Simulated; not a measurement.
Single-point calculation, with input and output: Ta$_{2}$N$_{3}$

The run: single-point calculation of Ta$_{2}$N$_{3}$ (Pnma, 20 atoms in the cell). Method and program: DFT PBEsol, scalar-relativistic, plane waves, PAW, no spin polarisation.

The structure derives from a Materials Project entry. Figures and captions count atoms from 1; the log counts them from 0 in places.

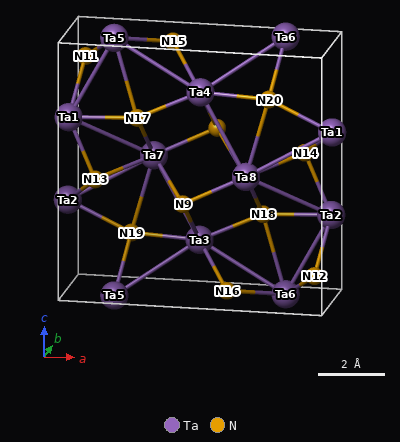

Fig. 1: The structure (ball-and-stick view of the cell of the calculation, seen slightly off an axis; atoms are numbered from 1 in the order of the input). An atom can appear more than once, as a periodic image.

### The input
```yaml
crystal:
  lattice:
    - [8.20272154, 0.0, 0.0]
    - [0.0, 2.98648427, 0.0]
    - [0.0, 0.0, 8.16377988]
  atoms:
    - { symbol: Ta, position: [0.02088952, 0.25, 0.68698306] }
    - { symbol: Ta, position: [0.97911048, 0.75, 0.31301694] }
    - { symbol: Ta, position: [0.47911048, 0.75, 0.18698306] }
    - { symbol: Ta, position: [0.52088952, 0.25, 0.81301694] }
    - { symbol: Ta, position: [0.19388358, 0.25, 0.0050361] }
    - { symbol: Ta, position: [0.80611642, 0.75, 0.9949639] }
    - { symbol: Ta, position: [0.30611642, 0.75, 0.5050361] }
    - { symbol: Ta, position: [0.69388358, 0.25, 0.4949639] }
    - { symbol: "N", position: [0.45382383, 0.25, 0.37466834] }
    - { symbol: "N", position: [0.54617617, 0.75, 0.62533166] }
    - { symbol: "N", position: [0.04617617, 0.75, 0.87466834] }
    - { symbol: "N", position: [0.95382383, 0.25, 0.12533166] }
    - { symbol: "N", position: [0.12097782, 0.25, 0.4514138] }
    - { symbol: "N", position: [0.87902218, 0.75, 0.5485862] }
    - { symbol: "N", position: [0.37902218, 0.75, 0.9514138] }
    - { symbol: "N", position: [0.62097782, 0.25, 0.0485862] }
    - { symbol: "N", position: [0.28016431, 0.25, 0.6996056] }
    - { symbol: "N", position: [0.71983569, 0.75, 0.3003944] }
    - { symbol: "N", position: [0.21983569, 0.75, 0.1996056] }
    - { symbol: "N", position: [0.78016431, 0.25, 0.8003944] }
basis:
  ecutwfc: 420
kpoints:
  mp_grid: { grid: [2, 6, 2] }
hamiltonian:
  xc: pbesol
scf:
  occupations: { method: gaussian, width: 0.1 }
output:
  forces: true
  stress: true
  eigenvalues: true
```

Machine: 4 threads of Intel Xeon (Sapphire Rapids), 16 GiB of memory available, shared host.

Launched with:
```bash
dft run input.yaml --threads 4 --pin off --max-ram 10240MiB --backend cpu --events-out ev --progress --plain --runs-dir out
```

### Log
```
Engine: dft, x86_64-unknown-linux-gnu
Pseudopotentials: kind: paw
Pseudopotential: Ta, paw, valence charge 13, recommended cutoff 420 eV (normal), Ta.paw
Pseudopotential: N, paw, valence charge 5, recommended cutoff 420 eV (normal), N.paw
Functional definition: PBEsol
  exchange = pbesol_x
  correlation = pbesol_c
Crystal: 20 atoms, lattice volume = 199.991 Å³
Basis set: ecut = 420 eV, 3873 PW (Γ), exchange–correlation on 120×40×120 points (8 copies of the dense FFT grid, shifted against one another)
Bands: 102, of which v1, the nominal top of the filled ones, is band 82 counted from 1 (81 counted from 0)
Symmetry: 8 space group operations
Space group: Pnma (ITA 62), of the structure as read, at distance tolerance 5.8e-5 Å
k-points: 16 of 24
Non-local potential: Ta, projectors of the file, l = 0: 3, l = 1: 2, l = 2: 2, l = 3: 1
Non-local potential: N, projectors of the file, l = 0: 2, l = 1: 2, l = 2: 1
PAW form: soft (Blöchl's): semilocal exchange-correlation on the pseudo side does not see the compensation charge
PAW frozen core: Ta, regenerated for the run's functional, and the local potential with it (the file was generated under x = pbe(κ = 0.804, μ = 0.2195149727645171), c = pbe(β = 0.06672455060314922))
PAW frozen core: N, regenerated for the run's functional, and the local potential with it (the file was generated under x = pbe(κ = 0.804, μ = 0.2195149727645171), c = pbe(β = 0.06672455060314922))
PAW one-centre angular grid: Ta, 590 points (default); XC on 64 Gauss nodes
PAW one-centre angular grid: N, 110 points (default); XC on 64 Gauss nodes
Initial density: superposition of atomic densities (neutral atoms: chi_scale 0, normalization atom), corrected by the library's trained network
Initial wavefunctions: pseudopotential atomic-orbital guess
Functional: x = pbesol(κ = 0.804, μ = 0.12345679012345678), c = pbesol(β = 0.046)
SCF iter   1: F=—  HF=-83018.207831 eV  |F-HF|=—  |Δ(HF+E_count)|=         —  Δρ=2.12e-2  dr2=9.92e-1  ethr=1.77e-3  ⟨swp⟩=5.9  Hψ=6192  notcnv=0  defer=28
preconditioner: auto → Kerker (q_TF=auto, 2.640 Å⁻¹)  [metal: Δε(μ)=0.091 eV  Ē_g=9.818 eV  σ=0.100 eV  W_gap=0.44  n_scr=62 (ndim 8)  ℏωp=26.3 eV  f_vac=0.000  D(μ)=6.16/eV (n_scr^D=38)]
SCF iter   2: F=—  HF=-83018.013828 eV  |F-HF|=—  |Δ(HF+E_count)|=   1.94e-1  Δρ=5.57e-3  dr2=4.74e-2  ethr=6.05e-4  ⟨swp⟩=2.0  Hψ=2557  notcnv=0  defer=184
SCF iter   3: F=—  HF=-83018.009428 eV  |F-HF|=—  |Δ(HF+E_count)|=   4.40e-3  Δρ=3.01e-3  dr2=1.56e-2  ethr=2.89e-5  ⟨swp⟩=2.0  Hψ=1895  notcnv=0  defer=184
SCF iter   4: F=—  HF=-83018.006990 eV  |F-HF|=—  |Δ(HF+E_count)|=   2.44e-3  Δρ=6.07e-4  dr2=7.08e-4  ethr=9.53e-6  ⟨swp⟩=2.1  Hψ=2099  notcnv=0  defer=184
SCF iter   5: F=—  HF=-83018.006843 eV  |F-HF|=—  |Δ(HF+E_count)|=   1.47e-4  Δρ=2.39e-4  dr2=1.84e-4  ethr=4.32e-7  ⟨swp⟩=2.0  Hψ=2281  notcnv=0  defer=184
SCF iter   6: F=—  HF=-83018.006811 eV  |F-HF|=—  |Δ(HF+E_count)|=   3.22e-5  Δρ=7.62e-5  dr2=1.04e-5  ethr=1.12e-7  ⟨swp⟩=2.0  Hψ=2091  notcnv=0  defer=184
SCF iter   7: F=—  HF=-83018.006555 eV  |F-HF|=—  |Δ(HF+E_count)|=   2.56e-4  Δρ=1.64e-5  dr2=6.34e-7  ethr=6.33e-9  ⟨swp⟩=2.0  Hψ=2446  notcnv=0  defer=190
SCF iter   8: F=-83018.006555 eV  HF=-83018.006555 eV  |F-HF|=1.80e-8  |Δ(HF+E_count)|=   9.17e-9  Δρ=3.65e-6  dr2=3.80e-8  ethr=6.10e-11  ⟨swp⟩=11.2  Hψ=7390  notcnv=0
SCF 1 converged in 8 iterations: F = -83018.006555 eV  dr2 = 3.80e-8
  greatest PAW one-centre occupation: 1.000 electrons in one spin orbital (limit 2), on the Ta atom at site 3 (counted from 0), in its partial waves of l = 0
SCF converged after 8 iterations
Free energy (F): -83018.006555 eV
Harris-Foulkes:  -83018.006555 eV  (|F-HF|=1.80e-8)
Internal energy: -83017.978074 eV  (E = F + TS)
E sigma→0 (E₀):  -83017.992315 eV
Entropy (-TS):   -0.028481 eV (-1.424 meV/atom)
Fermi energy:    18.544255 eV
--- Per-component energies (eV) ---
  E_band       = -466.770839
  E_kinetic    = 4499.149530
  E_local      = -5609.071844  (includes V_loc(G=0)·N_el)
  E_nonlocal   = 681.743760
  E_hartree    = 1832.928213
  E_xc         = -2457.735840
  E_vxc        = -2552.832956  (∫ρ·V_xc dr)
  E_paw        = -67649.167911  (= ΣΔE_a)
  E_vpaw       = -1151.614868  (= ΣTr[D̂ρ^β])
  E_aug_tail   = 0.002403  (compensation charges beyond the density's cutoff)
  E_ewald      = -14317.872744
  E_core_change = 2.046358  (= ΣΔE_core)
  E_smearing   = -0.028481  (= −TS)
  E_closure    = -0.000000  (closes the sum)
  Σ components = -83018.006555   (vs F -83018.006555, Δ=0.00e0)
--- Forces (eV/Å), atoms counted from 1 ---
  atom   1  Ta    -0.00163583    -0.00000000     0.00420710
  atom   2  Ta     0.00163583     0.00000000    -0.00420710
  atom   3  Ta     0.00163583     0.00000000     0.00420710
  atom   4  Ta    -0.00163583    -0.00000000    -0.00420710
  atom   5  Ta     0.08852270     0.00000000     0.02382806
  atom   6  Ta    -0.08852270    -0.00000000    -0.02382806
  atom   7  Ta    -0.08852270     0.00000000     0.02382806
  atom   8  Ta     0.08852270    -0.00000000    -0.02382806
  atom   9  N     -0.01572348     0.00000000     0.01193209
  atom  10  N      0.01572348     0.00000000    -0.01193209
  atom  11  N      0.01572348     0.00000000     0.01193209
  atom  12  N     -0.01572348    -0.00000000    -0.01193209
  atom  13  N      0.02771502    -0.00000000    -0.14562474
  atom  14  N     -0.02771502     0.00000000     0.14562474
  atom  15  N     -0.02771502     0.00000000    -0.14562474
  atom  16  N      0.02771502    -0.00000000     0.14562474
  atom  17  N     -0.05300679    -0.00000000     0.06932493
  atom  18  N      0.05300679     0.00000000    -0.06932493
  atom  19  N      0.05300679    -0.00000000     0.06932493
  atom  20  N     -0.05300679     0.00000000    -0.06932493
  max |Σ_I F_I| component: 1.39e-17 eV/Å
--- Stress (GPa, compression-positive) ---
       -6.022004      -0.000000      -0.000000
       -0.000000      -6.102840       0.000000
       -0.000000       0.000000      -6.106132
  P = ⅓ Tr σ = -6.0770 GPa (-60.770 kbar)
--- Band table (eV; the first three rows and the last of 16) ---
  k-point 0: bands = ["-50.4900", "-50.4884", "-50.4852", "-50.4848", "-50.0993", "-50.0979", "-50.0936", "-50.0932", "-17.3208", "-17.1895", "-17.1658", "-17.1582", "-17.1521", "-17.1015", "-17.0983", "-17.0310", "-16.8469", "-16.7431", "-16.7268", "-16.7142", "-16.7111", "-16.7001", "-16.6943", "-16.6729", "-16.6707", "-16.5738", "-16.5572", "-16.5523", "-16.4190", "-16.4044", "-16.3970", "-16.3939", "0.7688", "2.3978", "2.4822", "2.8360", "3.1121", "3.2308", "3.5914", "3.8862", "4.1950", "4.2530", "4.3431", "4.5887", "10.3066", "10.7254", "10.8630", "10.9625", "11.9959", "12.0537", "12.1641", "12.3645", "12.4804", "12.5506", "12.5790", "13.0401", "13.3114", "13.3440", "13.7465", "13.7805", "13.8509", "14.0175", "14.0359", "14.3103", "14.3487", "14.4712", "14.5013", "15.0809", "15.2870", "15.3150", "15.4996", "15.5767", "15.9665", "15.9698", "16.0818", "16.3262", "16.5129", "16.5316", "16.8643", "17.4026", "17.4470", "17.5744", "18.4428", "18.5126", "19.8018", "19.9560", "20.0345", "20.1332", "20.7459", "20.9557", "21.0582", "21.1507", "21.1850", "21.2984", "21.3681", "21.5368", "21.5610", "21.6611", "21.6734", "22.1645", "22.2903", "22.3843"]
  k-point 1: bands = ["-50.4892", "-50.4892", "-50.4850", "-50.4850", "-50.0989", "-50.0989", "-50.0932", "-50.0932", "-17.2620", "-17.2620", "-17.1581", "-17.1581", "-17.1393", "-17.1393", "-17.0750", "-17.0750", "-16.7349", "-16.7349", "-16.7263", "-16.7263", "-16.7127", "-16.7127", "-16.6802", "-16.6802", "-16.6319", "-16.6319", "-16.5700", "-16.5700", "-16.4145", "-16.4145", "-16.3926", "-16.3926", "1.3256", "1.3256", "2.8737", "2.8737", "3.0102", "3.0102", "4.0681", "4.0681", "4.1710", "4.1710", "4.4289", "4.4289", "10.2375", "10.2375", "11.2327", "11.2327", "11.8333", "11.8333", "12.3111", "12.3111", "12.7193", "12.7193", "12.9512", "12.9512", "12.9652", "12.9652", "13.6700", "13.6700", "13.7952", "13.7952", "14.0934", "14.0934", "14.7649", "14.7649", "14.9601", "14.9601", "15.3515", "15.3515", "15.6328", "15.6328", "15.7033", "15.7033", "16.1488", "16.1488", "16.8240", "16.8240", "16.9572", "16.9572", "17.3740", "17.3740", "18.4159", "18.4159", "20.0806", "20.0806", "20.4579", "20.4579", "20.6394", "20.6394", "20.9664", "20.9664", "21.0069", "21.0069", "21.4426", "21.4426", "21.7765", "21.7765", "21.8831", "21.8831", "22.2886", "22.2886"]
  k-point 2: bands = ["-50.4818", "-50.4804", "-50.4775", "-50.4772", "-50.0912", "-50.0900", "-50.0862", "-50.0859", "-17.2729", "-17.1540", "-17.1407", "-17.1332", "-17.1233", "-17.0887", "-17.0799", "-17.0146", "-16.9273", "-16.9048", "-16.8948", "-16.8838", "-16.7700", "-16.6827", "-16.6731", "-16.6679", "-16.6506", "-16.5893", "-16.5705", "-16.5544", "-16.5531", "-16.5452", "-16.5413", "-16.5240", "1.2333", "2.6186", "2.7409", "3.0776", "3.2164", "3.4541", "3.7029", "3.7101", "4.1335", "4.2955", "4.3398", "4.5389", "10.5064", "10.8383", "11.0299", "11.0665", "11.6714", "11.9121", "12.1772", "12.5466", "12.5582", "12.5755", "12.5889", "12.8544", "13.0553", "13.0939", "13.3147", "13.3233", "13.5625", "13.8267", "13.9028", "13.9705", "13.9709", "14.2811", "14.4462", "14.9345", "14.9447", "15.0782", "15.2429", "15.4981", "15.7403", "15.9904", "16.0429", "16.1171", "16.1829", "16.2073", "16.9266", "17.2057", "17.3339", "18.2869", "18.4327", "19.1027", "19.3982", "19.8674", "20.2974", "20.5022", "20.9286", "21.0127", "21.1392", "21.2421", "21.2902", "21.6069", "21.7394", "21.8727", "22.0633", "22.1764", "22.4519", "22.5033", "22.6000", "22.7697"]
  k-point 15: bands = ["-50.4556", "-50.4556", "-50.4556", "-50.4556", "-50.0651", "-50.0651", "-50.0651", "-50.0651", "-17.3845", "-17.3845", "-17.3845", "-17.3845", "-17.1041", "-17.1041", "-17.1041", "-17.1041", "-17.0316", "-17.0316", "-17.0316", "-17.0316", "-16.9222", "-16.9222", "-16.9222", "-16.9222", "-16.6611", "-16.6611", "-16.6611", "-16.6611", "-16.5383", "-16.5383", "-16.5383", "-16.5383", "3.1433", "3.1433", "3.1433", "3.1433", "3.6960", "3.6960", "3.6960", "3.6960", "4.3324", "4.3324", "4.3324", "4.3324", "10.7010", "10.7010", "10.7010", "10.7010", "11.4262", "11.4262", "11.4262", "11.4262", "11.9155", "11.9155", "11.9155", "11.9155", "12.8734", "12.8734", "12.8734", "12.8734", "13.5006", "13.5006", "13.5006", "13.5006", "14.5143", "14.5143", "14.5143", "14.5143", "15.2225", "15.2225", "15.2225", "15.2225", "15.7117", "15.7117", "15.7117", "15.7117", "15.9989", "15.9989", "15.9989", "15.9989", "18.7891", "18.7891", "18.7891", "18.7891", "21.2993", "21.2993", "21.2993", "21.2993", "21.9058", "21.9058", "21.9058", "21.9058", "22.6592", "22.6592", "22.6592", "22.6592", "22.9688", "22.9688", "22.9688", "22.9688", "23.6411", "23.6411"]
```

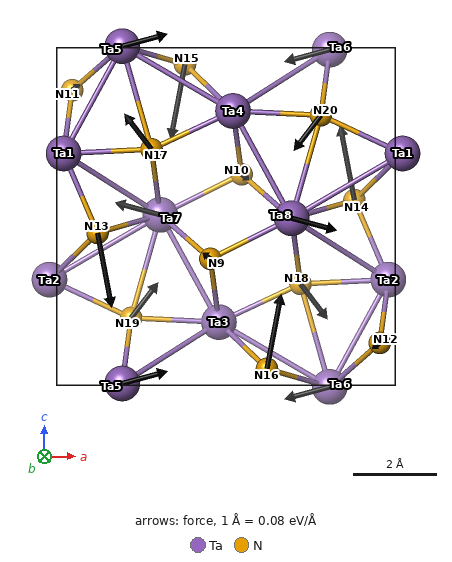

Fig. 2: Forces on the atoms as black arrows (ball-and-stick view of the cell of the calculation, along the b axis; atoms are numbered from 1 in the order of the input); the smallest are left out. The largest act on N13, N14, N15, N16 (0.15 eV/Å); Ta5, Ta6, Ta7, Ta8 (0.09 eV/Å); N17, N18, N19, N20 (0.09 eV/Å). The geometry is not a stationary point of this energy.

### Summary

```json
{"quantity": "outcome", "value": "converged"}
{"quantity": "space group (tolerance 0.01 Å)", "value": "Pnma (62)"}
{"quantity": "electrons treated", "value": "164"}
{"quantity": "free energy", "value": "−83018.0066 eV"}
{"quantity": "Fermi energy", "value": "18.544 eV"}
{"quantity": "gap on the k-point mesh", "value": "none (metallic)"}
{"quantity": "pressure", "value": "−6.08 GPa"}
{"quantity": "largest force (length of the vector)", "value": "0.148 eV/Å"}
{"quantity": "wall time", "value": "4.7 s (CPU time 15 s)"}
{"quantity": "peak memory", "value": "0.93 GiB"}
```

Spin–orbit coupling is left out, which matters for Ta. The cell is under a tension of 6.1 GPa at this level, so it is not at its equilibrium volume.
